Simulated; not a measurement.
**Dielectric-response calculation, with input and output: MoF6**

MoF6 (Im-3m, 7 atoms in the cell), computed with DFT, r2SCAN, plane waves, PAW, no spin polarisation.

The structure derives from a Materials Project entry. The geometry comes from this level: r2scan-rvv10.

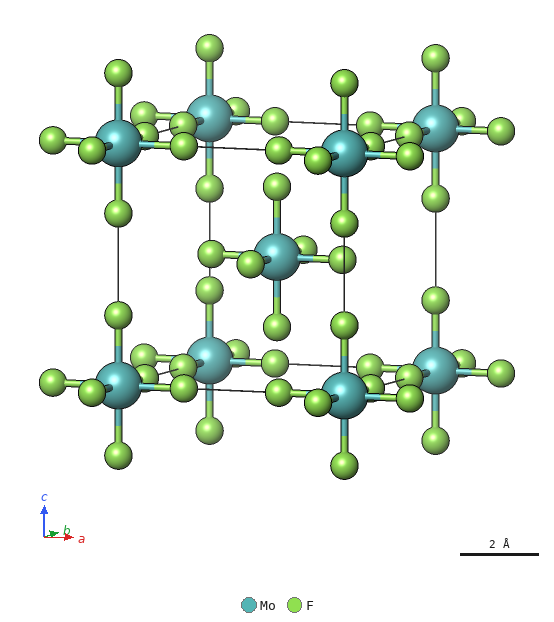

Fig. 1: The structure (ball-and-stick view of the cell 2 times as large as that of the calculation, set on its symmetry axes, seen slightly off an axis). An atom can appear more than once, as a periodic image. Near neighbours in the periodic cell (some may lie outside the picture): Mo has 6 F at 1.83 Å; F has 1 Mo at 1.83 Å.

Input file
```yaml
crystal:
  lattice:
    - [-3.1571624001, 3.1571624001, 3.1571624001]
    - [3.1571624001, -3.1571624001, 3.1571624001]
    - [3.1571624001, 3.1571624001, -3.1571624001]
  atoms:
    - { symbol: Mo, position: [0.0, 0.0, 0.0] }
    - { symbol: F, position: [0.7104691347, 0.7104691347, 0.0] }
    - { symbol: F, position: [0.2895308653, 0.2895308653, 0.0] }
    - { symbol: F, position: [0.0, 0.2895308653, 0.2895308653] }
    - { symbol: F, position: [0.0, 0.7104691347, 0.7104691347] }
    - { symbol: F, position: [0.7104691347, 0.0, 0.7104691347] }
    - { symbol: F, position: [0.2895308653, 0.0, 0.2895308653] }
kpoints:
  mp_grid: { grid: [6, 6, 6] }
hamiltonian:
  xc: r2scan
scf:
  occupations: { method: fixed }
dielectric: {}
```

Command:
```bash
dft run input.yaml --threads 4 --pin off --max-ram 5529MiB --backend cpu --events-out ev --progress --plain --runs-dir out
```

The program's output
```
Engine: dft, aarch64-unknown-linux-gnu
Pseudopotentials: kind: paw
Pseudopotential: Mo, paw, valence charge 14, recommended cutoff 500 eV (meta_gga), Mo.paw
Pseudopotential: F, paw, valence charge 7, recommended cutoff 500 eV (meta_gga), F.paw
Functional definition: r2SCAN
  parameter k0 = 0.174
  parameter k1 = 0.065
  parameter a1 = 4.9479
  exchange = r2scan_x(k0 = k0, k1 = k1, a1 = a1)
  correlation = r2scan_c
Crystal: 7 atoms, lattice volume = 125.878 Å³
Basis set: ecut = 500 eV, 3151 PW (Γ), exchange–correlation on 160×160×160 points (64 copies of the dense FFT grid, shifted against one another)
Bands: 35, of which v1, the nominal top of the filled ones, is band 28 counted from 1 (27 counted from 0)
Symmetry: 48 space group operations
k-points: 30 of 216 (irreducible under 8 space group operations, time reversal used)
Non-local potential: Mo, projectors of the file, l = 0: 3, l = 1: 2, l = 2: 2, l = 3: 1
Non-local potential: F, projectors of the file, l = 0: 2, l = 1: 2, l = 2: 1
PAW form: soft (Blöchl's): semilocal exchange-correlation on the pseudo side does not see the compensation charge
PAW frozen core: Mo, regenerated for the run's functional (the file was generated under x = pbe(κ = 0.804, μ = 0.2195149727645171), c = pbe(β = 0.06672455060314922))
PAW frozen core: F, regenerated for the run's functional (the file was generated under x = pbe(κ = 0.804, μ = 0.2195149727645171), c = pbe(β = 0.06672455060314922))
PAW one-centre angular grid: Mo, 590 points (default); XC on 160 Gauss nodes
PAW one-centre angular grid: F, 302 points (default); XC on 160 Gauss nodes
Initial density: superposition of atomic densities (neutral atoms: chi_scale 0, normalization atom), corrected by the library's trained network
Initial wavefunctions: pseudopotential atomic-orbital guess
Functional: x = r2scan, c = r2scan; τ floored in thin density (d = 2e-4 eV/Å³)
SCF iter   1: F=—  HF=-9827.465202 eV  |F-HF|=—  |Δ(HF+E_count)|=         —  Δρ=2.10e-2  dr2=8.75e-1  dr2_τ=3.98e-1  ethr=1.77e-3  ⟨swp⟩=4.4  Hψ=3851  notcnv=0  defer=123
preconditioner: auto → Resta (q_TF=auto, 2.384 Å⁻¹)  ε∞=3.2  [insulator: Δε(μ)=5.321 eV  Ē_g=15.314 eV  n_scr=18 (ndim 8)  ℏωp=22.9 eV  f_vac=0.389  ε∞_Penn≈3.2]
SCF iter   2: F=—  HF=-9827.388216 eV  |F-HF|=—  |Δ(HF+E_count)|=   7.70e-2  Δρ=1.40e-2  dr2=1.78e-1  dr2_τ=7.63e-2  ethr=1.56e-3  ⟨swp⟩=2.0  Hψ=1770  notcnv=0  defer=120
SCF iter   3: F=—  HF=-9827.357633 eV  |F-HF|=—  |Δ(HF+E_count)|=   3.06e-2  Δρ=2.85e-3  dr2=5.32e-3  dr2_τ=7.53e-4  ethr=3.18e-4  ⟨swp⟩=2.0  Hψ=1483  notcnv=0  defer=120
SCF iter   4: F=—  HF=-9827.356263 eV  |F-HF|=—  |Δ(HF+E_count)|=   1.37e-3  Δρ=8.29e-4  dr2=4.13e-4  dr2_τ=9.97e-5  ethr=9.49e-6  ⟨swp⟩=2.0  Hψ=1882  notcnv=0  defer=147
SCF iter   5: F=—  HF=-9827.356253 eV  |F-HF|=—  |Δ(HF+E_count)|=   1.01e-5  Δρ=1.83e-4  dr2=5.56e-5  dr2_τ=1.90e-5  ethr=7.38e-7  ⟨swp⟩=2.1  Hψ=1904  notcnv=0  defer=147
SCF iter   6: F=—  HF=-9827.356251 eV  |F-HF|=—  |Δ(HF+E_count)|=   1.97e-6  Δρ=6.00e-5  dr2=5.11e-6  dr2_τ=3.12e-7  ethr=9.92e-8  ⟨swp⟩=1.0  Hψ=1003  notcnv=0  defer=47
SCF iter   7: F=—  HF=-9827.356253 eV  |F-HF|=—  |Δ(HF+E_count)|=   1.88e-6  Δρ=8.48e-6  dr2=9.97e-8  dr2_τ=1.11e-8  ethr=9.12e-9  ⟨swp⟩=3.0  Hψ=1957  notcnv=0  defer=47
SCF iter   8: F=—  HF=-9827.356253 eV  |F-HF|=—  |Δ(HF+E_count)|=   9.95e-8  Δρ=1.17e-6  dr2=2.00e-9  dr2_τ=2.66e-10  ethr=1.78e-10  ⟨swp⟩=2.4  Hψ=1624  notcnv=0  defer=47
SCF iter   9: F=-9827.356253 eV  HF=-9827.356253 eV  |F-HF|=6.55e-11  |Δ(HF+E_count)|=   3.87e-9  Δρ=2.21e-7  dr2=6.38e-11  dr2_τ=2.62e-12  ethr=1.00e-12  ⟨swp⟩=8.3  Hψ=4483  notcnv=0
SCF 1 converged in 9 iterations: F = -9827.356253 eV  dr2 = 6.38e-11
  greatest PAW one-centre occupation: 0.996 electrons in one spin orbital (limit 2), on the Mo atom at site 0 (counted from 0), in its partial waves of l = 0
NSCF: frozen V_eff on 1 k-points
DFPT response loops at Γ: preconditioner auto → none (the input reference at scf.mixing.eps_inf says where Resta's filter doesn't serve); β = 0.50; Broyden in place of MSR1
SCF converged after 9 iterations
Free energy (F): -9827.356253 eV
Harris-Foulkes:  -9827.356253 eV  (|F-HF|=6.55e-11)
Internal energy: -9827.356253 eV  (E = F + TS)
E sigma→0 (E₀):  -9827.356253 eV
Fermi energy:    -3.184741 eV
--- Per-component energies (eV) ---
  E_band       = -828.468915
  E_kinetic    = 1674.017315
  E_local      = -6912.693937  (includes V_loc(G=0)·N_el)
  E_nonlocal   = 570.334566
  E_hartree    = 2635.075615
  E_xc         = -648.209980
  E_vxc        = -946.834515  (∫ρ·V_xc dr)
  E_paw        = -4429.563659  (= ΣΔE_a)
  E_vpaw       = -552.910011  (= ΣTr[D̂ρ^β])
  E_aug_tail   = 0.006079  (compensation charges beyond the density's cutoff)
  E_vtau       = 69.460426  (kinetic-family band-sum trace: ∫τ·v_τ [+ j·A + Jᵃ·Aᵃ] dr)
  E_ewald      = -2715.912699
  E_core_change = -0.409553  (= ΣΔE_core)
  E_smearing   = -0.000000  (= −TS)
  E_closure    = -0.000000  (closes the sum)
  Σ components = -9827.356253   (vs F -9827.356253, Δ=0.00e0)
--- Band table (eV; the first three rows and the last of 30) ---
  k-point 0: bands = ["-65.8680", "-39.3027", "-39.3027", "-39.3027", "-24.7027", "-24.6658", "-24.6658", "-23.6381", "-23.6381", "-23.6381", "-7.4157", "-7.4157", "-6.3349", "-6.3349", "-6.3349", "-5.9254", "-4.3194", "-4.3194", "-4.3194", "-4.1008", "-4.1008", "-4.1008", "-3.5450", "-3.5450", "-3.5450", "-3.1847", "-3.1847", "-3.1847", "1.6607", "1.6607", "1.6607", "6.3209", "6.3209", "6.8521", "13.1125"]
  k-point 1: bands = ["-65.8680", "-39.3028", "-39.3027", "-39.3027", "-24.6873", "-24.6577", "-24.6474", "-23.6661", "-23.6611", "-23.6384", "-7.3864", "-7.3075", "-6.3613", "-6.3458", "-6.3089", "-5.8335", "-4.3807", "-4.3669", "-4.3244", "-4.0683", "-4.0387", "-4.0380", "-3.6987", "-3.6680", "-3.5505", "-3.2178", "-3.2041", "-3.2030", "1.6343", "1.6360", "1.6629", "6.3449", "6.4435", "7.1488", "12.0534"]
  k-point 2: bands = ["-65.8680", "-39.3030", "-39.3028", "-39.3027", "-24.6778", "-24.6157", "-24.6080", "-23.7263", "-23.7098", "-23.6389", "-7.3325", "-7.0570", "-6.4115", "-6.3622", "-6.2552", "-5.5747", "-4.5418", "-4.5365", "-4.3353", "-4.0665", "-3.9909", "-3.9069", "-3.8878", "-3.8640", "-3.5613", "-3.2954", "-3.2494", "-3.2436", "1.5813", "1.5833", "1.6676", "6.3840", "6.6884", "7.9804", "10.5954"]
  k-point 29: bands = ["-65.8680", "-39.3028", "-39.3028", "-39.3028", "-24.6842", "-24.6842", "-24.6585", "-23.6402", "-23.6402", "-23.6402", "-7.4659", "-7.4659", "-6.2503", "-6.2503", "-6.2503", "-5.8109", "-4.5878", "-4.5878", "-4.5878", "-3.8344", "-3.8344", "-3.8344", "-3.6217", "-3.6217", "-3.6217", "-3.2218", "-3.2218", "-3.2218", "1.6604", "1.6604", "1.6604", "6.1349", "6.1349", "10.6265", "10.6265"]
--- Dielectric response (ions clamped): 1 representative field direction + reference, on 30 of 216 k-points (Σ response iterations 8) ---
  k mesh reduced under 8 symmetry operations, with k and −k counted as one. Each operation leaves every solved perturbation unchanged. A smaller set is not considered because the run solves the response to a homogeneous field
  ε∞ (high-frequency dielectric tensor):
        1.985207     0.000000     0.000000
       -0.000000     1.985207    -0.000000
        0.000000    -0.000000     1.985207
  Born effective charges Z* (e; rows j = field, columns β = displacement):
    site 0:
         4.95510    0.00000   -0.00000
         0.00000    4.95510    0.00000
        -0.00000    0.00000    4.95510
    site 1:
        -0.39347    0.00000   -0.00000
         0.00000   -0.39347   -0.00000
        -0.00000    0.00000   -1.69061
    site 2:
        -0.39347    0.00000    0.00000
         0.00000   -0.39347    0.00000
         0.00000    0.00000   -1.69061
    site 3:
        -1.69061    0.00000   -0.00000
         0.00000   -0.39347    0.00000
        -0.00000    0.00000   -0.39347
    site 4:
        -1.69061   -0.00000   -0.00000
        -0.00000   -0.39347    0.00000
         0.00000    0.00000   -0.39347
    site 5:
        -0.39347   -0.00000   -0.00000
        -0.00000   -1.69061    0.00000
        -0.00000   -0.00000   -0.39347
    site 6:
        -0.39347    0.00000   -0.00000
         0.00000   -1.69061    0.00000
        -0.00000    0.00000   -0.39347
  Z* charge neutrality: 7.763e-4 e pre-enforcement
  k-mesh period / interband length: 37.9 Å / 1.06 Å = 35.87 at k = (-0.5000, -0.5000, -0.5000), direct gap 4.882 eV — 14 or more, which is no proof of convergence
```

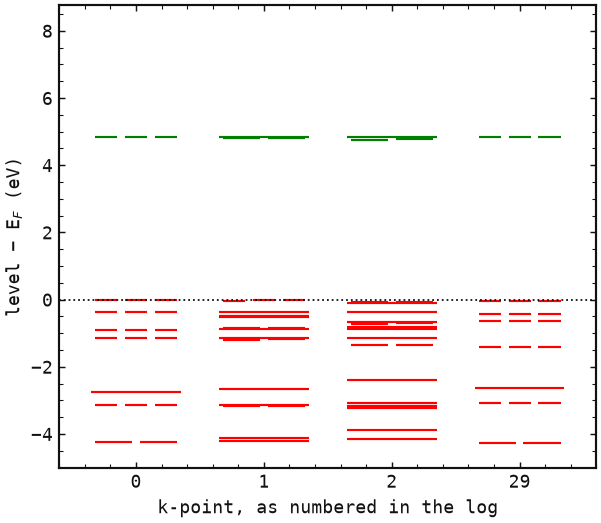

Fig. 2: Kohn–Sham levels near the Fermi level (dotted) at the few k-points that the log prints; levels within 0.02 eV of each other stand side by side. Among these points the highest filled and lowest empty levels are 4.77 eV apart; the gap on the full mesh, 4.72 eV, has an edge at a point that isn't printed.

Results in brief

```tsv
quantity	value
outcome	converged
space group (tolerance 0.01 Å)	Im-3m (229)
electrons treated	56
free energy	−9827.3563 eV
Fermi energy	−3.185 eV
gap on the k-point mesh	4.72 eV
ε∞ (xx, yy, zz)	1.99, 1.99, 1.99
Born charges (mean of the diagonal)	Mo1 (4.96 e); all 6 F atoms (−0.83 e)
hardware	4 threads of Arm Neoverse V1, 24 GiB of memory available, shared host
wall time	34 s (CPU time 2.2 min)
peak memory	1.5 GiB
```
